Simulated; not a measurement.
# PbBi₂Te₂S₂: X-ray emission and the states behind it

PbBi₂Te₂S₂ (space group R3̄m, No. 166), with a = 4.272 Å and c = 80.730 Å. Calculated with the PBE functional (a plane-wave cutoff of 420 eV and 6 × 6 × 6 k-points); the density of states was taken on 10 × 10 × 10 k-points. Each emission line was made from the density of states around the emitting atom, broadened by 0.2 eV (Gaussian, full width), by the core hole's lifetime and by 0.05 eV more for each eV of depth, for the lifetime of the hole that is left in the band, without transition matrix elements; energies count from the valence-band top, not from the core level.

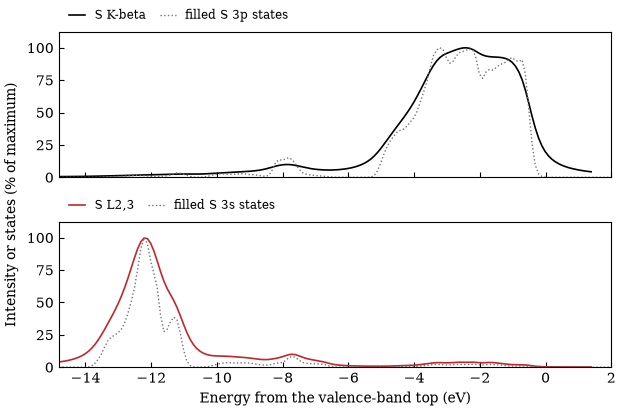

Maxima of at least 15 % of a line's height: S K-beta at −2.4 eV; S L2,3 at −12.2 eV. Each line shows only some of the states around its own atom: S K-beta the p states of S; S L2,3 the s and d states of S (this run's projection holds S 3s alone).

Spin–orbit coupling is left out. It splits the 6p states of Bi and Pb by over 1 eV, so the real states there look different.

Measured cost: 2.8 min on 4 threads of Arm Neoverse V2, shared host (SCF, bands and DOS, PBE, Bi2Te2PbS2, 14 atoms, k-mesh 6×6×6, cutoff 420 eV, dense mesh 10×10×10).
